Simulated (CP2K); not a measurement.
**revPBE-D3(BJ)/TZV2P-MOLOPT-PBE-GTH (core potential) run of CH3N (methanimine)**

What is the energy change on altering one bond length of CH3N (methanimine) at revPBE-D3(BJ)/TZV2P-MOLOPT-PBE-GTH (core potential)? 

Program for the calculation: CP2K 2026.2.

2 further runs of the same task are left out: 2 set aside as unsound or not needed.

**What was measured.**

NIST CCCBDB quotes, for the gas: dipole moment 2 D.

The runs below are set against these values where they give the same quantity.

**1. The system as given**

The species is CH3N (5 atoms), meant as a singlet with charge 0. SMILES: `C=N`. Geometry: relaxed at PBE0-D4/def2-TZVP.

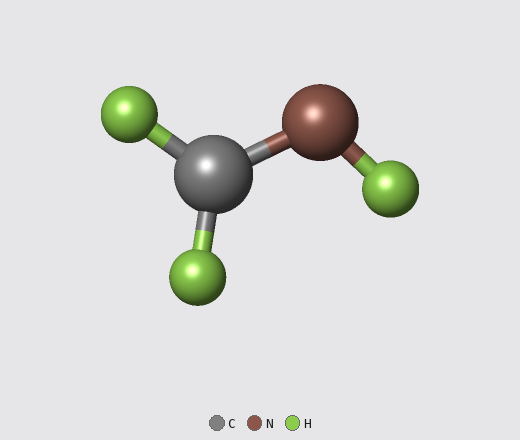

Viewed from a chosen angle; carbon grey, nitrogen brown, hydrogen green.

**2. The energy at revPBE-D3(BJ)/TZV2P-MOLOPT-PBE-GTH (core potential)**

run.inp reads:

```
&global
 project_name run
 run_type ENERGY
 print_level MEDIUM
&end global

&force_eval
 method QUICKSTEP
 &dft
  basis_set_file_name BASIS_MOLOPT_UZH
  potential_file_name POTENTIAL_UZH
  charge 0
  multiplicity 1
  &qs
   method GPW
   eps_default 1.0E-10
  &end qs
  &mgrid
   cutoff 400
   rel_cutoff 50
   ngrids 4
  &end mgrid
  &poisson
   periodic NONE
   poisson_solver MULTIPOLE
  &end poisson
  &scf
   scf_guess ATOMIC
   eps_scf 1.0E-06
   max_scf 150
   added_mos 10
   &diagonalization
    algorithm STANDARD
   &end diagonalization
   &mixing
    method DIRECT_P_MIXING
    alpha 0.4
   &end mixing
  &end scf
  &xc
   &xc_functional
    &pbe
     parametrization REVPBE
    &end pbe
   &end xc_functional
   &vdw_potential
    potential_type PAIR_POTENTIAL
    &pair_potential
     type DFTD3(BJ)
     parameter_file_name dftd3.dat
     reference_functional revPBE
     r_cutoff 15
    &end pair_potential
   &end vdw_potential
  &end xc
  &print
   &moments
    periodic F
    reference COM
    max_moment 1
   &end moments
   &mo ON
    energies T
    occupation_numbers T
    ndigits 6
    &each
     qs_scf 0
    &end each
    add_last NUMERIC
   &end mo
   &hirshfeld OFF
   &end hirshfeld
  &end print
 &end dft
 &subsys
  &cell
   abc [angstrom] 8.7 9.8 7.6
   periodic NONE
  &end cell
  &coord
   C     -0.037200    -0.386500     0.038000
   N      0.623200     0.654300    -0.225900
   H     -1.090200    -0.400600     0.342700
   H      0.457500    -1.356900    -0.036200
   H      0.046700     1.489800    -0.118600
  &end coord
  &topology
   &center_coordinates
   &end center_coordinates
  &end topology
  &kind C
   basis_set TZV2P-MOLOPT-PBE-GTH-q4
   potential GTH-PBE-q4
  &end kind
  &kind N
   basis_set TZV2P-MOLOPT-PBE-GTH-q5
   potential GTH-PBE-q5
  &end kind
  &kind H
   basis_set TZV2P-MOLOPT-PBE-GTH-q1
   potential GTH-PBE-q1
  &end kind
 &end subsys
&end force_eval
```

The run is started by

```
$ OMP_NUM_THREADS=1 cp2k.psmp -i run.inp -o run.out
```

The log of the run (excerpt; [...] marks lines left out):

```text
CP2K| version string:                                       CP2K version 2026.2
[...]
 GLOBAL| Method name                                                        CP2K
[...]
 GLOBAL| Run type                                                         ENERGY
[...]
 DFT| Spin restricted Kohn-Sham (RKS) calculation                            RKS
 DFT| Multiplicity                                                             1
[...]
 DFT| Charge                                                                   0
[...]
 FUNCTIONAL| PBE:
[...]
 QS| Method:                                                                 GPW
[...]
 QS| Density cutoff [a.u.]:                                                200.0
[...]
 QS| Relative density cutoff [a.u.]:                                        25.0
[...]
                             - Atoms:                                          5
[...]
                             - Spherical basis functions:                    100
[...]
 Number of electrons:                                                         12
[...]
     1 P_Mix/Diag. 0.40E+00    0.6     0.76440492       -17.0970827035 -1.71E+01
[...]
    13 DIIS/Diag.  0.11E-05    0.6     0.00000072       -17.4204654035 -1.08E-11
  *** SCF run converged in    13 steps ***
[...]
  Overlap energy of the core charge distribution:               0.00000123716066
  Self energy of the core charge distribution:                -42.39813740605106
  Core Hamiltonian energy:                                     12.95995191581891
  Hartree energy:                                              17.36548990303498
  Exchange-correlation energy:                                 -5.34286066907498
  Dispersion energy:                                           -0.00491038439709
  Total energy:                                               -17.42046540350856
[...]
                     Mulliken Population Analysis
 #  Atom  Element  Kind  Atomic population                           Net charge
       1     C        1          3.721939                              0.278061
       2     N        2          5.288136                             -0.288136
       3     H        3          1.018877                             -0.018877
       4     H        3          0.976341                              0.023659
       5     H        3          0.994708                              0.005292
 # Total charge                             12.000000                  0.000000
[...]
  Dipole moment [Debye]
    X= -0.1797686E+01 Y= -0.4075758E+00 Z=  0.5519758E+00  Total=      1.9241806
 ENERGY| Total FORCE_EVAL ( QS ) energy [hartree]            -17.420465403508562
[...]
```

Run time: 9 s. Hardware: 1 thread of Arm Neoverse V2, shared host; peak memory 0.58 GiB.

**3. The distorted shape, same level**

molecule.xyz reads:

```xyz
5

C     -0.235299    -0.698706     0.117161
N      0.623200     0.654300    -0.225900
H     -1.288299    -0.712806     0.421861
H      0.259401    -1.669106     0.042961
H      0.046700     1.489800    -0.118600
```

mol.inp reads:

```
&GLOBAL
  PROJECT mol
  RUN_TYPE ENERGY
  PRINT_LEVEL MEDIUM
&END GLOBAL
&FORCE_EVAL
  METHOD QUICKSTEP
  &DFT
    BASIS_SET_FILE_NAME BASIS_MOLOPT_UZH
    POTENTIAL_FILE_NAME POTENTIAL_UZH
    &QS
      METHOD GPW
      EPS_DEFAULT 1.0E-10
    &END QS
    &MGRID
      CUTOFF 400
      REL_CUTOFF 50
      NGRIDS 4
    &END MGRID
    &POISSON
      PERIODIC NONE
      POISSON_SOLVER MULTIPOLE
    &END POISSON
    &SCF
      SCF_GUESS ATOMIC
      EPS_SCF 1.0E-06
      MAX_SCF 80
      ADDED_MOS 10
      &DIAGONALIZATION
        ALGORITHM STANDARD
      &END DIAGONALIZATION
      &MIXING
        METHOD PULAY_MIXING
        ALPHA 0.4
        NBUFFER 4
      &END MIXING
    &END SCF
    &XC
      &XC_FUNCTIONAL
        &PBE
          PARAMETRIZATION REVPBE
        &END PBE
      &END XC_FUNCTIONAL
      &VDW_POTENTIAL
        POTENTIAL_TYPE PAIR_POTENTIAL
        &PAIR_POTENTIAL
          TYPE DFTD3(BJ)
          PARAMETER_FILE_NAME dftd3.dat
          REFERENCE_FUNCTIONAL revPBE
          R_CUTOFF 15
        &END PAIR_POTENTIAL
      &END VDW_POTENTIAL
    &END XC
    &PRINT
      &MOMENTS
        PERIODIC F
        REFERENCE COM
        MAX_MOMENT 1
      &END MOMENTS
      &MO ON
        ENERGIES T
        OCCUPATION_NUMBERS T
        NDIGITS 6
        &EACH
          QS_SCF 0
        &END EACH
        ADD_LAST NUMERIC
      &END MO
      &HIRSHFELD OFF
      &END HIRSHFELD
    &END PRINT
  &END DFT
  &SUBSYS
    &CELL
      ABC 8.9 10.2 7.6
      PERIODIC NONE
    &END CELL
    &TOPOLOGY
      COORD_FILE_NAME molecule.xyz
      COORD_FILE_FORMAT XYZ
      &CENTER_COORDINATES
      &END CENTER_COORDINATES
    &END TOPOLOGY
    &KIND C
      BASIS_SET TZV2P-MOLOPT-PBE-GTH-q4
      POTENTIAL GTH-PBE-q4
    &END KIND
    &KIND N
      BASIS_SET TZV2P-MOLOPT-PBE-GTH-q5
      POTENTIAL GTH-PBE-q5
    &END KIND
    &KIND H
      BASIS_SET TZV2P-MOLOPT-PBE-GTH-q1
      POTENTIAL GTH-PBE-q1
    &END KIND
  &END SUBSYS
&END FORCE_EVAL
```

The run is started by

```
$ OMP_NUM_THREADS=1 cp2k.psmp mol.inp > mol.out
```

The log of the run (excerpt; [...] marks lines left out):

```text
CP2K| version string:                                       CP2K version 2026.2
[...]
 GLOBAL| Method name                                                        CP2K
[...]
 GLOBAL| Run type                                                         ENERGY
[...]
 DFT| Spin restricted Kohn-Sham (RKS) calculation                            RKS
 DFT| Multiplicity                                                             1
[...]
 DFT| Charge                                                                   0
[...]
 FUNCTIONAL| PBE:
[...]
 QS| Method:                                                                 GPW
[...]
 QS| Density cutoff [a.u.]:                                                200.0
[...]
 QS| Relative density cutoff [a.u.]:                                        25.0
[...]
                             - Atoms:                                          5
[...]
                             - Spherical basis functions:                    100
[...]
 Number of electrons:                                                         12
[...]
     1 NoMix/Diag. 0.40E+00    0.6     0.74175391       -16.9616682141 -1.70E+01
[...]
    20 Pulay/Diag. 0.40E+00    0.7     0.00000077       -17.3386167640  9.74E-08
  *** SCF run converged in    20 steps ***
[...]
  Overlap energy of the core charge distribution:               0.00000065225497
  Self energy of the core charge distribution:                -42.39813740605106
  Core Hamiltonian energy:                                     12.31911500051588
  Hartree energy:                                              17.89045512986422
  Exchange-correlation energy:                                 -5.14539127458425
  Dispersion energy:                                           -0.00465886601184
  Total energy:                                               -17.33861676401207
[...]
  Dipole moment [Debye]
    X= -0.1969320E+01 Y= -0.8304981E+00 Z=  0.6341495E+00  Total=      2.2293704
 ENERGY| Total FORCE_EVAL ( QS ) energy [hartree]            -17.338616764012073
[...]
```

Run time: 15 s. Hardware: 1 thread of Arm Neoverse V2, shared host; peak memory 0.8 GiB.

**4. Outcome**

At revPBE-D3(BJ)/TZV2P-MOLOPT-PBE-GTH (core potential):

| quantity | value |
| --- | --- |
| first shape: total energy | -17.42047 Eh |
| first shape: dipole moment | 1.92 D |
| first shape: HOMO energy | -6.18 eV |
| first shape: LUMO energy | -1.56 eV |
| first shape: HOMO–LUMO gap | 4.62 eV |
| first shape: dispersion energy | -12.89 kJ/mol |
| distorted shape: total energy | -17.33862 Eh |
| distorted shape: dipole moment | 2.23 D |
| distorted shape: HOMO energy | -6.71 eV |
| distorted shape: LUMO energy | -3.49 eV |
| distorted shape: HOMO–LUMO gap | 3.21 eV |
| distorted shape: dispersion energy | -12.23 kJ/mol |
| energy change with the C1–N2 bond stretched from 1.261 to 1.639 Å | 2.227 eV |

**Reading.** With the C1–N2 bond stretched from 1.261 to 1.639 Å the energy rises by 2.23 eV (51 kcal/mol). The first shape isn't relaxed at this level, so the change isn't measured from a minimum. The measured dipole moment is 2.00 D (NIST CCCBDB); the computed value is 0.08 D (4 %) too low.
